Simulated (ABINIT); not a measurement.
# CsSnBr3 (Pm-3m): G0W0 in ABINIT against the bands in the self-energy, part 2 of 2

Wanted: the cheapest bands in the self-energy that holds the gap of CsSnBr3 (Pm-3m).

ABINIT 10.8.3; PBE and many-body steps on it, plane waves. Known limits of the many-body steps: not at the basis limit; exchange with frozen shells missing; screening runs away on this mesh; no spin-orbit coupling; coarse k mesh.

So far. Step 2 (Screening, 2×2×2 mesh, 616 bands, screening to 217.7 eV): Local fields lower ε∞ by 20 %. The value itself is an artefact of the mesh, where one narrow direct gap carries too much weight.

## (6) 172 bands

Level of this step: G0W0 on PBE, plane waves, norm-conserving pseudopotentials (ABINIT).

The self-energy is evaluated for the states that the input lists, and the levels follow from it, in one-shot runs by the linearised quasiparticle equation.

Contents of run.abi:

```
acell 3*1.0 Angstrom
rprim 
  5.839005610000 0.000000000000 0.000000000000
  0.000000000000 5.839005610000 0.000000000000
  0.000000000000 0.000000000000 5.839005610000
ntypat 3
znucl 55 50 35
natom 5
typat 1 2 3 3 3
xred 
  0.000000000000 0.000000000000 0.000000000000
  0.500000000000 0.500000000000 0.500000000000
  0.500000000000 0.000000000000 0.500000000000
  0.500000000000 0.500000000000 0.000000000000
  0.000000000000 0.500000000000 0.500000000000
pp_dirpath "pseudos"
pseudos "Cs.upf, Sn.upf, Br.upf"
ecut 32
ngkpt 2 2 2
nshiftk 1
shiftk 0 0 0
kptopt 1
chksymbreak 0
istwfk *1
occopt 1
irdwfk 1
optdriver 4
nband 172
gwcalctyp 0
ecutsigx 32
symsigma 1
nkptgw 2
kptgw 
  0.5000000000 0.5000000000 0.5000000000
  0.0000000000 0.0000000000 0.0000000000
bdgw 
  19 25
  20 25
ecuteps 8
irdscr 1
ppmodel 1
indata_prefix "in"
outdata_prefix "out"
tmpdata_prefix "tmp"
```

Launch:

```console
> OMP_NUM_THREADS=1 mpirun -n 8 abinit run.abi > log
```

The log of the run:

```text
.Version 10.8.3 of ABINIT. v10.8.2 released Aug 2026.

 Symmetries : space group Pm -3 m (#221); Bravais cP (primitive cubic)
[... echo of the input left out ...]
== DATASET  1 ==================================================================
-   mpi_nproc: 8, omp_nthreads: 1 (-1 if OMP is not activated)

--- !DatasetInfo
iteration_state: {dtset: 1, }
dimensions: {natom: 5, nkpt: 4, mband: 172, nsppol: 1, nspinor: 1, nspden: 1, mpw: 11656, }
cutoff_energies: {ecut:  32.0, pawecutdg:  -1.0, }
[...]
Band     E0 <VxcDFT>   SigX SigC(E0)      Z dSigC/dE  Sig(E)    E-E0       E
[...]
24   6.058  -6.382  -2.748  -3.365   0.825  -0.212  -6.160   0.222   6.280
       25   6.058  -6.382  -2.748  -3.365   0.825  -0.212  -6.160   0.222   6.280

== END DATASET(S) ==============================================================
================================================================================

 -outvars: echo values of variables after computation  --------
           etotal      0.0000000000E+00
            nband         172
             nkpt           4
          spgroup         221
 [... the other variables as echoed above ...]

 Calculation completed.
```

Run time: 2.2 min. Hardware: 8 MPI ranks of Intel Xeon Platinum 8488C (Sapphire Rapids), shared host; peak memory 7 GiB; 18 min of CPU time.

Numbers from this step:

| Item | Value |
| --- | --- |
| G0W0 gap on the points computed | 0.9930 eV |
| starting gap on the mesh | 0.5042 eV |
| k of the valence top | 0.5, 0.5, 0.5 |
| k of the conduction bottom | 0.5, 0.5, 0.5 |
| least direct G0W0 gap on the computed points | 0.9930 eV |

The gap on the mesh goes from 0.50 eV to 0.99 eV, a correction of +0.49 eV.

## (7) 370 bands

Changes to run.abi since step 6:

```diff
@@ -27,3 +27,3 @@
 optdriver 4
-nband 172
+nband 370
 gwcalctyp 0
```

The log of the run:

```text
.Version 10.8.3 of ABINIT. v10.8.2 released Aug 2026.

 Symmetries : space group Pm -3 m (#221); Bravais cP (primitive cubic)
[... echo of the input left out ...]
== DATASET  1 ==================================================================
-   mpi_nproc: 8, omp_nthreads: 1 (-1 if OMP is not activated)

--- !DatasetInfo
iteration_state: {dtset: 1, }
dimensions: {natom: 5, nkpt: 4, mband: 370, nsppol: 1, nspinor: 1, nspden: 1, mpw: 11656, }
cutoff_energies: {ecut:  32.0, pawecutdg:  -1.0, }
[...]
Band     E0 <VxcDFT>   SigX SigC(E0)      Z dSigC/dE  Sig(E)    E-E0       E
[...]
24   6.058  -6.382  -2.748  -3.485   0.824  -0.213  -6.259   0.123   6.181
       25   6.058  -6.382  -2.748  -3.485   0.824  -0.213  -6.259   0.123   6.181

== END DATASET(S) ==============================================================
================================================================================

 -outvars: echo values of variables after computation  --------
           etotal      0.0000000000E+00
            nband         370
             nkpt           4
          spgroup         221
 [... the other variables as echoed above ...]

 Calculation completed.
```

Elapsed: 4.6 min, on 8 MPI ranks; peak memory 8.2 GiB; 37 min of CPU time.

Numbers from this step:

```
G0W0 gap on the points computed              : 1.126 eV
starting gap on the mesh                     : 0.5042 eV
k of the valence top                         : 0.5, 0.5, 0.5
k of the conduction bottom                   : 0.5, 0.5, 0.5
least direct G0W0 gap on the computed points : 1.126 eV
```

Against the run before, the gap moves by +0.133 eV.

## (8) 616 bands

Changes to run.abi since step 7:

```diff
@@ -27,3 +27,3 @@
 optdriver 4
-nband 370
+nband 616
 gwcalctyp 0
```

The log of the run:

```text
.Version 10.8.3 of ABINIT. v10.8.2 released Aug 2026.

 Symmetries : space group Pm -3 m (#221); Bravais cP (primitive cubic)
[... echo of the input left out ...]
== DATASET  1 ==================================================================
-   mpi_nproc: 8, omp_nthreads: 1 (-1 if OMP is not activated)

--- !DatasetInfo
iteration_state: {dtset: 1, }
dimensions: {natom: 5, nkpt: 4, mband: 616, nsppol: 1, nspinor: 1, nspden: 1, mpw: 11656, }
cutoff_energies: {ecut:  32.0, pawecutdg:  -1.0, }
[...]
Band     E0 <VxcDFT>   SigX SigC(E0)      Z dSigC/dE  Sig(E)    E-E0       E
[...]
24   6.058  -6.382  -2.748  -3.520   0.824  -0.214  -6.288   0.094   6.152
       25   6.058  -6.382  -2.748  -3.520   0.824  -0.214  -6.288   0.094   6.152

== END DATASET(S) ==============================================================
================================================================================

 -outvars: echo values of variables after computation  --------
           etotal      0.0000000000E+00
            nband         616
             nkpt           4
          spgroup         221
 [... the other variables as echoed above ...]

 Calculation completed.
```

Elapsed: 5.9 min, on 8 MPI ranks; peak memory 9.8 GiB; 47 min of CPU time.

Numbers from this step:

```yaml
g0w0_gap_on_the_points_computed: 1.169 eV
starting_gap_on_the_mesh: 0.5042 eV
k_of_the_valence_top: 0.5, 0.5, 0.5
k_of_the_conduction_bottom: 0.5, 0.5, 0.5
least_direct_g0w0_gap_on_the_computed_points: 1.169 eV
```

Against the run before, the gap moves by +0.043 eV.

## (9) The runs together

Times are wall times on 8 MPI ranks of Intel Xeon Platinum 8488C (Sapphire Rapids), shared host, good to a factor of about two. A run's time includes the screening step that it read.

| run | mesh | bands | screening cutoff (eV) | DFT gap (eV) | gap on the mesh (eV) | direct (eV) | ε∞ used | time |
| --- | --- | --- | --- | --- | --- | --- | --- | --- |
| 30 bands | 2×2×2 | 30 | 217.7 | 0.504 | 0.807 | 0.807 | 109.98 | 7 min |
| 40 bands | 2×2×2 | 40 | 217.7 | 0.504 | 0.738 | 0.738 | 109.98 | 7.1 min |
| 75 bands | 2×2×2 | 75 | 217.7 | 0.504 | 0.818 | 0.818 | 109.98 | 7.8 min |
| 172 bands | 2×2×2 | 172 | 217.7 | 0.504 | 0.993 | 0.993 | 109.98 | 8.8 min |
| 370 bands | 2×2×2 | 370 | 217.7 | 0.504 | 1.126 | 1.126 | 109.98 | 11 min |
| 616 bands | 2×2×2 | 616 | 217.7 | 0.504 | 1.169 | 1.169 | 109.98 | 12 min |

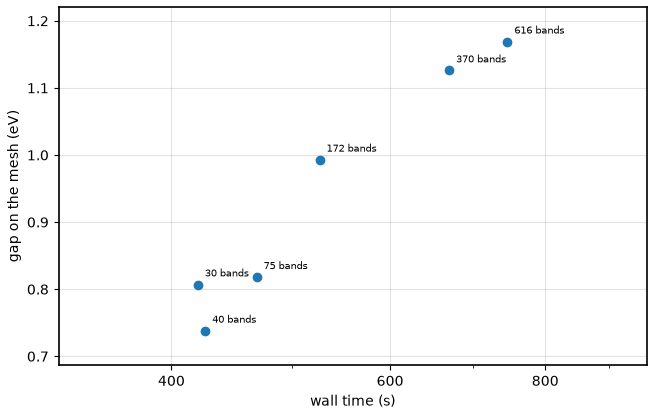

Result against wall time.

## (10) Results

```
30 bands     : 0.807 eV
40 bands     : 0.738 eV
75 bands     : 0.818 eV
172 bands    : 0.993 eV
370 bands    : 1.126 eV
616 bands    : 1.169 eV
known limits : not at the basis limit; exchange with frozen shells missing; screening runs away on this mesh; no spin-orbit coupling; coarse k mesh
```

What this shows: The setting moved: bands in the self-energy. From 30 bands to 616 bands the gap moves by +0.36 eV, not steadily: it passes through 0.74 eV. The last step still moves it by +0.043 eV. Bands and screening cutoff are coupled, so a series along one setting does not show full convergence. Bands and cutoff are finite, so the gap is not at the basis limit. The miss can reach some tenths of an eV and take either sign; the mesh is an error of its own. In the G0W0 runs levels were corrected at 2 k points alone, so a gap called «on the mesh» is the least over those, and an edge elsewhere would be missed. The 2×2×2 mesh is coarse for this cell, which bears on the long-range parts of exchange and screening. This is the ideal cubic cell; many perovskites, halides above all, are cubic only on average, and local tilts or off-centring can widen the gap. The norm-conserving file of at least one element keeps a d shell over frozen s and p shells of the same row. Exchange with those shells is missing from the self-energy, an error of 0.3 to 0.9 eV in cases checked, whose sign depends on which edge lies on those atoms. For the PBE start: On this mesh the RPA ε∞ passes 90, more than nearly any semiconductor shows; a coarse mesh does this where one point with a narrow direct gap carries much weight. The screening is then too strong, and the G0W0 gap should not be taken as the material's. The many-body steps are scalar-relativistic: spin-orbit coupling is not in them.

[Paths, hosts, dates, memory and timing lines, banners, echoed tables and standing remarks are left out of the program output.]

[Logs are printed without paths, hosts, clocks, repeated set-up lines and the standing remarks that a program may print on its own settings, such as how far it seeks lower states.]

[Runs of the session that timed out or met a known fault of the program may be left out.]

[Hosts, paths, dates, database ids (printed as entryN), source tags and the programs' standing remarks are cut or masked in the printed files.]

[G0W0 gaps are taken among the corrected bands and points alone; a level outside them can change the order at an edge.]

[Where the unnamed code stands beside ABINIT at settings called matched, ABINIT's density can come from a denser mesh and the files from another edition; pairs whose starting gaps differed by over 0.03 eV were left out, so agreement reads better than it is.]
